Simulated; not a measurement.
**MnBiO₃: geometry relaxation (part 1 of 2)**

MnBiO₃ (R-3c, 10 atoms in the cell), computed with DFT PBE+U, scalar-relativistic, plane waves, PAW, Ueff = 3.9 eV on Mn d, spin-polarised.

The structure derives from an entry of the Crystallography Open Database. It belongs to a series of runs on one base structure; here: La -> Bi on all its sites, cell and atoms relaxed. Figures and captions count atoms from 1; the log counts them from 0 in places.

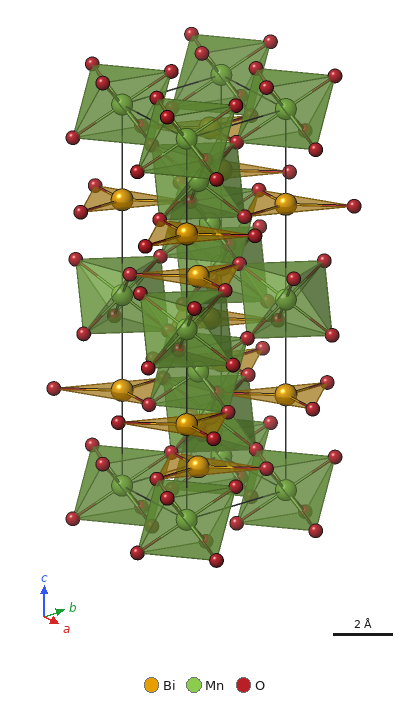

**Figure 1.** The input geometry (polyhedral view of the cell 3 times as large as that of the calculation, set on its symmetry axes, seen slightly off an axis; polyhedra are completed across the faces of the cell). An atom can appear more than once, as a periodic image.

**Summary**

| quantity | value |
| --- | --- |
| outcome | converged |
| space group (tolerance 0.01 Å) | R-3c (167) |
| electrons treated | 96 |
| free energy | −35990.7401 eV |
| Fermi energy | 12.073 eV |
| gap on the k-point mesh | none (metallic) |
| net moment of the cell | 8.00 μB |
| integrated absolute moment | 8.93 μB |
| pressure | 0.01 GPa |
| final volume | 123.76 Å³ |
| largest force (length of the vector) at the end | 0.005 eV/Å |
| final cell | a = 5.534 Å, b = 5.534 Å, c = 5.534 Å, α = 61.46°, β = 61.46°, γ = 61.46° |
| hardware | 8 threads of Arm Neoverse V2, 24 GiB of memory available, shared host |
| wall time | 46 s (CPU time 5.8 min) |
| peak memory | 1.6 GiB |

The electronic state found may not be the lowest one. Spin–orbit coupling is left out, which matters for Bi.

**Input**
```yaml
crystal:
  lattice:
    - [2.8255481595, 1.6313309905, 4.4654831352]
    - [-2.8255481595, 1.6313309905, 4.4654831352]
    - [0.0, -3.262661981, 4.4654831352]
  atoms:
    - { symbol: Bi, position: [0.25, 0.25, 0.25] }
    - { symbol: Bi, position: [0.75, 0.75, 0.75] }
    - { symbol: Mn, position: [0.0, 0.0, 0.0], spin: 3.97 }
    - { symbol: Mn, position: [0.5, 0.5, 0.5], spin: 3.97 }
    - { symbol: O, position: [0.6669293398, 0.8330706602, 0.25] }
    - { symbol: O, position: [0.25, 0.6669293398, 0.8330706602] }
    - { symbol: O, position: [0.8330706602, 0.25, 0.6669293398] }
    - { symbol: O, position: [0.3330706602, 0.1669293398, 0.75] }
    - { symbol: O, position: [0.75, 0.3330706602, 0.1669293398] }
    - { symbol: O, position: [0.1669293398, 0.75, 0.3330706602] }
basis:
  ecutwfc: 420
kpoints:
  mp_grid: { grid: [9, 9, 9] }
hamiltonian:
  xc: pbe
  hubbard: { sites: [{ species: Mn, l: d, u_eff: 3.9 }] }
scf:
  occupations: { method: gaussian, width: 0.05 }
  lower_state_search: "off"
output:
  forces: true
  stress: true
  eigenvalues: true
  populations: true
magnetization:
  spin_polarized: true
relax:
  adjacent_minimum: "off"
  f_tol: 0.01
  max_steps: 50
  cell: { stress_tol: 0.1 }
```

Launched with:
```bash
dft run input.yaml --threads 8 --pin off --max-ram 14336MiB --backend cpu --events-out ev --progress --plain --runs-dir out
```

**Log**
```
Bi: projections on atomic orbitals take those of the free atom [Xe 4f14] 5d10 6s2 6p3, of charge +0.00 (hamiltonian.pseudopotentials.projection_atoms); the dataset's partial waves leave at most 4.7e-5 of an orbital's norm unspanned inside its sphere
Mn: projections on atomic orbitals take those of the free atom [Ne] 3s2 3p6 3d5 4s2, of charge +0.00 (hamiltonian.pseudopotentials.projection_atoms); the dataset's partial waves leave at most 9.0e-7 of an orbital's norm unspanned inside its sphere
O: projections on atomic orbitals take those of the free atom [He] 2s2 2p4, of charge +0.00 (hamiltonian.pseudopotentials.projection_atoms); the dataset's partial waves leave at most 1.9e-8 of an orbital's norm unspanned inside its sphere
Engine: dft, aarch64-unknown-linux-gnu
Pseudopotentials: kind: paw
Pseudopotential: Bi, paw, valence charge 15, recommended cutoff 420 eV (normal), Bi.paw
Pseudopotential: Mn, paw, valence charge 15, recommended cutoff 420 eV (normal), Mn.paw
Pseudopotential: O, paw, valence charge 6, recommended cutoff 420 eV (normal), O.paw
Functional definition: PBE
  parameter kappa = 0.804
  parameter beta = 0.06672455060314922
  exchange = pbe_x(kappa = kappa, mu = beta*pi^2/3)
  correlation = pbe_c(beta = beta)
Crystal: 10 atoms, lattice volume = 123.499 Å³
Basis set: ecut = 420 eV, 2397 PW (Γ), exchange–correlation on 80×80×80 points (8 copies of the dense FFT grid, shifted against one another)
Bands: 63, of which v1, the nominal top of the filled ones, is band 48 counted from 1 (47 counted from 0)
Symmetry: 12 space group operations
Space group: R-3c (ITA 167), of the structure as read, at distance tolerance 5.0e-5 Å
Magnetic group: BNS 167.103 (UNI 1333), of the structure as read, at distance tolerance 5.0e-5 Å
k-points: 85 of 729
Non-local potential: Bi, projectors of the file, l = 0: 2, l = 1: 2, l = 2: 2, l = 3: 2
Non-local potential: Mn, projectors of the file, l = 0: 3, l = 1: 2, l = 2: 3, l = 3: 1
Non-local potential: O, projectors of the file, l = 0: 2, l = 1: 2, l = 2: 1
PAW form: soft (Blöchl's): semilocal exchange-correlation on the pseudo side does not see the compensation charge
PAW one-centre angular grid: Bi, 590 points (default); XC on 64 Gauss nodes
PAW one-centre angular grid: Mn, 590 points (default); XC on 64 Gauss nodes
PAW one-centre angular grid: O, 110 points (default); XC on 64 Gauss nodes
Initial density: superposition of atomic densities (chi_scale 0.1, normalization cell, long waves kept (reshape's long-wave potential 0.00 eV rms))
Starting moments: Σ|m| = 7.94 μB on 2 of 10 sites
Initial wavefunctions: pseudopotential atomic-orbital guess
Functional: x = pbe(κ = 0.804, μ = 0.2195149727645171), c = pbe(β = 0.06672455060314922)
SCF iter   1: F=—  HF=-35996.023575 eV  |F-HF|=—  |Δ(HF+E_count)|=         —  Δρ=1.02e-1 (↑1.02e-1 ↓7.09e-2)  dr2=4.00e1  dr2_m=5.40e-1  M=8.001 μB ∫|m|=8.092 μB  β_m=0.30  ethr=3.10e-3  ⟨swp⟩=6.0  Hψ=37706  notcnv=0  defer=29
preconditioner: auto → Kerker (q_TF=auto, 2.616 Å⁻¹)  [metal: Δε(μ)=0.007 eV  Ē_g=15.047 eV  σ=0.050 eV  W_gap=0.08  n_scr=32 (ndim 8)  ℏωp=29.9 eV  f_vac=0.000  D(μ)=4.06/eV (n_scr^D=26)]
spin=Collinear: Kerker preconditioning applied to the charge; magnetization (m = ρ↑ − ρ↓) channel mixes plain (no charge-response kernel on spin).
SCF iter   2: F=—  HF=-35991.100188 eV  |F-HF|=—  |Δ(HF+E_count)|=    4.92e0  Δρ=3.60e-2 (↑3.60e-2 ↓3.00e-2)  dr2=3.86e0  dr2_m=6.54e-1  M=8.000 μB ∫|m|=8.702 μB  β_m=0.30  ethr=3.10e-3  ⟨swp⟩=3.7  Hψ=23237  notcnv=0  defer=1013
Mixer restart at iter 2: flushing history
spin-set hold released at iteration 2 (the charge has settled, or the pull on large starting moments outlasts its swing): the magnetisation degrees of freedom join the quasi-Newton model from the next iteration; the mixer history was flushed
SCF iter   3: F=—  HF=-35990.863215 eV  |F-HF|=—  |Δ(HF+E_count)|=   2.37e-1  Δρ=2.55e-2 (↑2.55e-2 ↓2.23e-2)  dr2=2.14e0  dr2_m=3.35e-1  M=8.000 μB ∫|m|=8.760 μB  β_m=0.65  ethr=3.10e-3  ⟨swp⟩=2.4  Hψ=12736  notcnv=0  defer=1010
SCF iter   4: F=—  HF=-35990.747163 eV  |F-HF|=—  |Δ(HF+E_count)|=   1.16e-1  Δρ=5.93e-3 (↑5.93e-3 ↓5.49e-3)  dr2=1.71e-1  dr2_m=1.12e-3  M=8.000 μB ∫|m|=8.871 μB  β_m=0.77  ethr=2.23e-3  ⟨swp⟩=2.9  Hψ=20934  notcnv=0  defer=936
SCF iter   5: F=—  HF=-35990.746122 eV  |F-HF|=—  |Δ(HF+E_count)|=   1.04e-3  Δρ=3.49e-3 (↑3.49e-3 ↓2.78e-3)  dr2=3.98e-2  dr2_m=5.54e-4  M=8.000 μB ∫|m|=8.902 μB  β_m=0.73  ethr=1.78e-4  ⟨swp⟩=2.9  Hψ=17041  notcnv=0  defer=936
SCF iter   6: F=—  HF=-35990.739707 eV  |F-HF|=—  |Δ(HF+E_count)|=   6.41e-3  Δρ=1.40e-3 (↑1.40e-3 ↓7.77e-4)  dr2=5.20e-3  dr2_m=2.64e-4  M=8.000 μB ∫|m|=8.895 μB  β_m=0.72  ethr=4.14e-5  ⟨swp⟩=2.5  Hψ=17796  notcnv=0  defer=935
SCF iter   7: F=—  HF=-35990.739719 eV  |F-HF|=—  |Δ(HF+E_count)|=   1.21e-5  Δρ=6.51e-4 (↑6.51e-4 ↓4.77e-4)  dr2=1.89e-3  dr2_m=2.72e-5  M=8.000 μB ∫|m|=8.900 μB  β_m=0.86  ethr=5.42e-6  ⟨swp⟩=2.1  Hψ=19055  notcnv=0  defer=935
SCF iter   8: F=—  HF=-35990.739717 eV  |F-HF|=—  |Δ(HF+E_count)|=   2.74e-6  Δρ=1.52e-4 (↑1.52e-4 ↓1.52e-4)  dr2=1.12e-4  dr2_m=2.34e-6  M=8.000 μB ∫|m|=8.899 μB  β_m=0.90  ethr=1.97e-6  ⟨swp⟩=2.0  Hψ=14276  notcnv=0  defer=935
SCF iter   9: F=—  HF=-35990.739716 eV  |F-HF|=—  |Δ(HF+E_count)|=   4.22e-7  Δρ=5.73e-5 (↑5.73e-5 ↓3.43e-5)  dr2=7.94e-6  dr2_m=3.91e-7  M=8.000 μB ∫|m|=8.899 μB  β_m=0.95  ethr=1.17e-7  ⟨swp⟩=2.2  Hψ=14843  notcnv=0  defer=935
SCF iter  10: F=—  HF=-35990.739725 eV  |F-HF|=—  |Δ(HF+E_count)|=   8.44e-6  Δρ=8.54e-6 (↑7.85e-6 ↓8.54e-6)  dr2=2.94e-7  dr2_m=5.29e-9  M=8.000 μB ∫|m|=8.899 μB  β_m=0.98  ethr=8.27e-9  ⟨swp⟩=2.5  Hψ=17640  notcnv=0  defer=935
iter 11 did not close the SCF: its close was put off until two iterations running show no level that it waits for move by more than its bar (scf_convergence_deferred on its scf_iter line)
SCF iter  11: F=-35990.739725 eV  HF=-35990.739725 eV  |F-HF|=6.40e-10  |Δ(HF+E_count)|=   1.80e-7  Δρ=2.49e-6 (↑2.49e-6 ↓2.37e-6)  dr2=2.32e-8  dr2_m=4.50e-10  M=8.000 μB ∫|m|=8.899 μB  β_m=0.99  ethr=1.04e-10  ⟨swp⟩=12.2  Hψ=50249  notcnv=0
iter 12 did not close the SCF: its close was put off until two iterations running show no level that it waits for move by more than its bar (scf_convergence_deferred on its scf_iter line)
SCF iter  12: F=-35990.739725 eV  HF=-35990.739725 eV  |F-HF|=5.09e-10  |Δ(HF+E_count)|=   6.75e-9  Δρ=9.38e-7 (↑9.38e-7 ↓7.19e-7)  dr2=2.41e-9  dr2_m=9.20e-11  M=8.000 μB ∫|m|=8.899 μB  β_m=0.99  ethr=2.41e-11  ⟨swp⟩=1.1  Hψ=27966  notcnv=0
SCF iter  13: F=-35990.739725 eV  HF=-35990.739725 eV  |F-HF|=5.82e-11  |Δ(HF+E_count)|=  4.37e-10  Δρ=2.05e-7 (↑2.05e-7 ↓1.73e-7)  dr2=1.34e-10  dr2_m=2.40e-12  M=8.000 μB ∫|m|=8.899 μB  ethr=2.51e-12  ⟨swp⟩=1.0  Hψ=27897  notcnv=0
SCF 1 converged in 13 iterations: F = -35990.739725 eV  dr2 = 1.34e-10
  greatest PAW one-centre occupation: 1.002 electrons in one spin orbital (limit 2), on the Mn atom at site 3 (counted from 0), in its partial waves of l = 1
relax step   1: F+E_penalty+E_count = -35990.73972475 eV  Δ(F+E_penalty+E_count) = +0.000e0 eV  max|allowed force component| = 7.205e-3 eV/Å  Δτ_max = 0.0000 Å  P = +0.311 GPa  Ω = 123.499 Å³  (13 SCF iters, dr2 threshold 1.00e-7 eV, accepted)
Crystal: 10 atoms, lattice volume = 123.730 Å³
Initial density: handed on by an earlier stage of this run
Starting moments: Σ|m| = 7.94 μB on 2 of 10 sites; this step starts from the density that it was given
Initial wavefunctions: those handed on with the density
iter 1 solved again at ethr=6.34e-8 eV; its pass at ethr=3.10e-3 eV (dr2=6.08e-5 eV) is discarded
SCF iter   1: F=—  HF=-35990.739082 eV  |F-HF|=—  |Δ(HF+E_count)|=         —  Δρ=1.26e-4 (↑1.26e-4 ↓1.03e-4)  dr2=5.88e-5  dr2_m=2.79e-6  M=8.000 μB ∫|m|=8.903 μB  β_m=0.30  ethr=6.34e-8  ⟨swp⟩=2.3  Hψ=43028  notcnv=0
preconditioner: auto → Kerker (q_TF=auto, 2.615 Å⁻¹)  [metal: Δε(μ)=0.006 eV  Ē_g=15.884 eV  σ=0.050 eV  W_gap=0.06  n_scr=32 (ndim 8)  ℏωp=29.9 eV  f_vac=0.000  D(μ)=2.04/eV (n_scr^D=14)]
spin=Collinear: Kerker preconditioning applied to the charge; magnetization (m = ρ↑ − ρ↓) channel mixes plain (no charge-response kernel on spin).
SCF iter   2: F=—  HF=-35990.739074 eV  |F-HF|=—  |Δ(HF+E_count)|=   7.50e-6  Δρ=8.25e-5 (↑8.25e-5 ↓7.01e-5)  dr2=2.42e-5  dr2_m=2.48e-6  M=8.000 μB ∫|m|=8.903 μB  β_m=0.54  ethr=6.13e-8  ⟨swp⟩=1.0  Hψ=10710  notcnv=0
SCF iter   3: F=—  HF=-35990.739073 eV  |F-HF|=—  |Δ(HF+E_count)|=   1.93e-6  Δρ=3.85e-5 (↑3.85e-5 ↓2.94e-5)  dr2=3.34e-6  dr2_m=7.21e-7  M=8.000 μB ∫|m|=8.904 μB  β_m=0.77  ethr=2.52e-8  ⟨swp⟩=2.5  Hψ=15429  notcnv=0
SCF iter   4: F=-35990.739073 eV  HF=-35990.739073 eV  |F-HF|=1.75e-8  |Δ(HF+E_count)|=   2.43e-7  Δρ=6.57e-6 (↑5.99e-6 ↓6.57e-6)  dr2=1.25e-7  dr2_m=1.26e-8  M=8.000 μB ∫|m|=8.905 μB  ethr=2.74e-10  ⟨swp⟩=3.8  Hψ=44330  notcnv=0
SCF 2 converged in 4 iterations: F = -35990.739073 eV  dr2 = 1.25e-7
relax step   2: F+E_penalty+E_count = -35990.73907282 eV  Δ(F+E_penalty+E_count) = +6.519e-4 eV  max|allowed force component| = 1.043e-2 eV/Å  Δτ_max = 0.0002 Å  P = +0.023 GPa  Ω = 123.730 Å³  energy of the carried Pulay correction = -8.993e-4 eV  (4 SCF iters, dr2 threshold 2.63e-7 eV, accepted)
Crystal: 10 atoms, lattice volume = 123.763 Å³
iter 1 solved again at ethr=1.06e-8 eV; its pass at ethr=3.10e-3 eV (dr2=1.02e-5 eV) is discarded
SCF iter   1: F=—  HF=-35990.738990 eV  |F-HF|=—  |Δ(HF+E_count)|=         —  Δρ=8.26e-5 (↑8.26e-5 ↓4.88e-5)  dr2=9.76e-6  dr2_m=1.88e-6  M=8.000 μB ∫|m|=8.906 μB  β_m=0.30  ethr=1.06e-8  ⟨swp⟩=2.0  Hψ=42260  notcnv=0
preconditioner: auto → Kerker (q_TF=auto, 2.615 Å⁻¹)  [metal: Δε(μ)=0.005 eV  Ē_g=15.882 eV  σ=0.050 eV  W_gap=0.06  n_scr=32 (ndim 8)  ℏωp=29.9 eV  f_vac=0.000  D(μ)=2.04/eV (n_scr^D=14)]
spin=Collinear: Kerker preconditioning applied to the charge; magnetization (m = ρ↑ − ρ↓) channel mixes plain (no charge-response kernel on spin).
SCF iter   2: F=—  HF=-35990.738996 eV  |F-HF|=—  |Δ(HF+E_count)|=   5.65e-6  Δρ=5.98e-5 (↑5.98e-5 ↓3.71e-5)  dr2=5.46e-6  dr2_m=1.12e-6  M=8.000 μB ∫|m|=8.906 μB  β_m=0.65  ethr=1.02e-8  ⟨swp⟩=1.0  Hψ=10710  notcnv=0
SCF iter   3: F=—  HF=-35990.738999 eV  |F-HF|=—  |Δ(HF+E_count)|=   2.87e-6  Δρ=1.12e-5 (↑1.12e-5 ↓8.49e-6)  dr2=7.46e-7  dr2_m=2.22e-8  M=8.000 μB ∫|m|=8.907 μB  β_m=0.68  ethr=5.69e-9  ⟨swp⟩=2.3  Hψ=15655  notcnv=0
SCF iter   4: F=—  HF=-35990.738999 eV  |F-HF|=—  |Δ(HF+E_count)|=   1.08e-7  Δρ=5.31e-6 (↑5.31e-6 ↓3.54e-6)  dr2=9.83e-8  dr2_m=6.43e-9  M=8.000 μB ∫|m|=8.907 μB  β_m=0.84  ethr=7.77e-10  ⟨swp⟩=2.0  Hψ=14719  notcnv=0
SCF iter   5: F=—  HF=-35990.738999 eV  |F-HF|=—  |Δ(HF+E_count)|=   2.63e-9  Δρ=2.67e-6 (↑2.67e-6 ↓2.08e-6)  dr2=2.10e-8  dr2_m=4.32e-10  M=8.000 μB ∫|m|=8.907 μB  β_m=0.73  ethr=1.02e-10  ⟨swp⟩=2.0  Hψ=14779  notcnv=0
SCF iter   6: F=-35990.738999 eV  HF=-35990.738999 eV  |F-HF|=1.10e-9  |Δ(HF+E_count)|=   3.83e-9  Δρ=1.19e-6 (↑1.19e-6 ↓5.38e-7)  dr2=2.41e-9  dr2_m=3.66e-10  M=8.000 μB ∫|m|=8.907 μB  ethr=7.08e-12  ⟨swp⟩=4.3  Hψ=32081  notcnv=0
SCF 3 converged in 6 iterations: F = -35990.738999 eV  dr2 = 2.41e-9
relax step   3: F+E_penalty+E_count = -35990.73899890 eV  Δ(F+E_penalty+E_count) = +7.392e-5 eV  max|allowed force component| = 5.180e-3 eV/Å  Δτ_max = 0.0011 Å  P = -0.008 GPa  Ω = 123.763 Å³  energy of the carried Pulay correction = -1.022e-3 eV  (6 SCF iters, dr2 threshold 6.80e-9 eV, accepted)
Initial wavefunctions: pseudopotential atomic-orbital guess (no wavefunctions were taken with the density)
iter 1 solved again at ethr=3.30e-8 eV; its pass at ethr=3.10e-3 eV (dr2=3.17e-5 eV) is discarded
SCF iter   1: F=—  HF=-35990.740043 eV  |F-HF|=—  |Δ(HF+E_count)|=         —  Δρ=2.39e-5 (↑2.39e-5 ↓2.39e-5)  dr2=1.20e-7  dr2_m=2.39e-9  M=8.000 μB ∫|m|=8.907 μB  β_m=0.30  ethr=3.30e-8  ⟨swp⟩=4.1  Hψ=75207  notcnv=0
spin=Collinear: Kerker preconditioning applied to the charge; magnetization (m = ρ↑ − ρ↓) channel mixes plain (no charge-response kernel on spin).
SCF iter   2: F=—  HF=-35990.740050 eV  |F-HF|=—  |Δ(HF+E_count)|=   6.40e-6  Δρ=1.67e-5 (↑1.67e-5 ↓1.67e-5)  dr2=5.15e-8  dr2_m=1.33e-9  M=8.000 μB ∫|m|=8.907 μB  β_m=0.52  ethr=1.25e-10  ⟨swp⟩=2.0  Hψ=18602  notcnv=0
SCF iter   3: F=—  HF=-35990.740059 eV  |F-HF|=—  |Δ(HF+E_count)|=   8.92e-6  Δρ=4.53e-6 (↑4.53e-6 ↓4.51e-6)  dr2=4.70e-9  dr2_m=1.76e-10  M=8.000 μB ∫|m|=8.907 μB  β_m=0.56  ethr=5.36e-11  ⟨swp⟩=2.2  Hψ=14965  notcnv=0
SCF iter   4: F=-35990.740059 eV  HF=-35990.740059 eV  |F-HF|=1.29e-9  |Δ(HF+E_count)|=   6.62e-7  Δρ=3.54e-7 (↑3.54e-7 ↓3.44e-7)  dr2=1.80e-10  dr2_m=1.15e-11  M=8.000 μB ∫|m|=8.907 μB  ethr=1.00e-12  ⟨swp⟩=4.6  Hψ=44049  notcnv=0
SCF 4 converged in 4 iterations: F = -35990.740059 eV  dr2 = 1.80e-10
  greatest PAW one-centre occupation: 1.002 electrons in one spin orbital (limit 2), on the Mn atom at site 2 (counted from 0), in its partial waves of l = 1
relax step   4: F+E_penalty+E_count = -35990.74005932 eV  Δ(F+E_penalty+E_count) = -1.060e-3 eV  max|allowed force component| = 5.234e-3 eV/Å  Δτ_max = 0.0000 Å  P = +0.006 GPa  Ω = 123.763 Å³  stress off target by 3.43e-2 GPa  SCF on the basis re-selected at this cell (its energy is not comparable with the rows above)  (4 SCF iters)
```

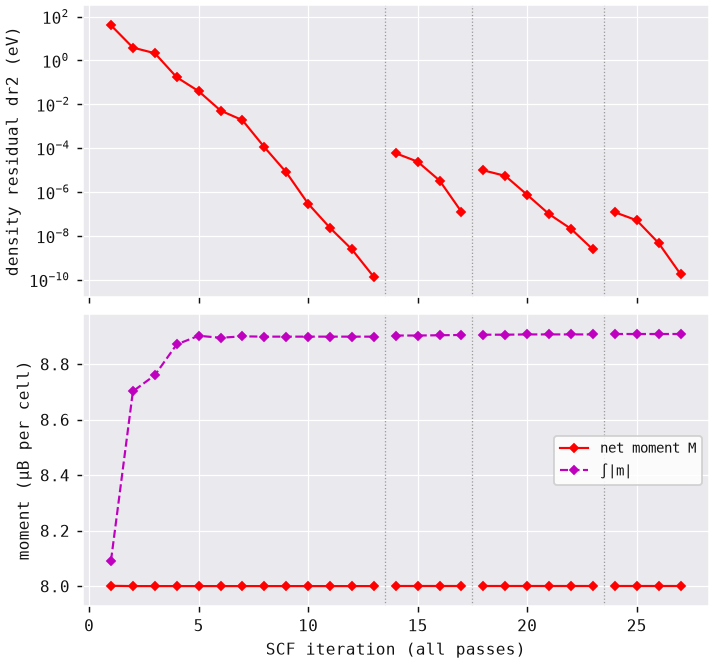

**Figure 2.** Convergence of the self-consistent field: density residual dr2 and magnetic moment against the SCF iteration. The dotted lines part the SCF passes of the relaxation: geometry steps, rejected trials and re-solves on a re-selected basis. The passes take 13, 4, 6 and 4 iterations. The net moment stays at 8.0 μB per cell.
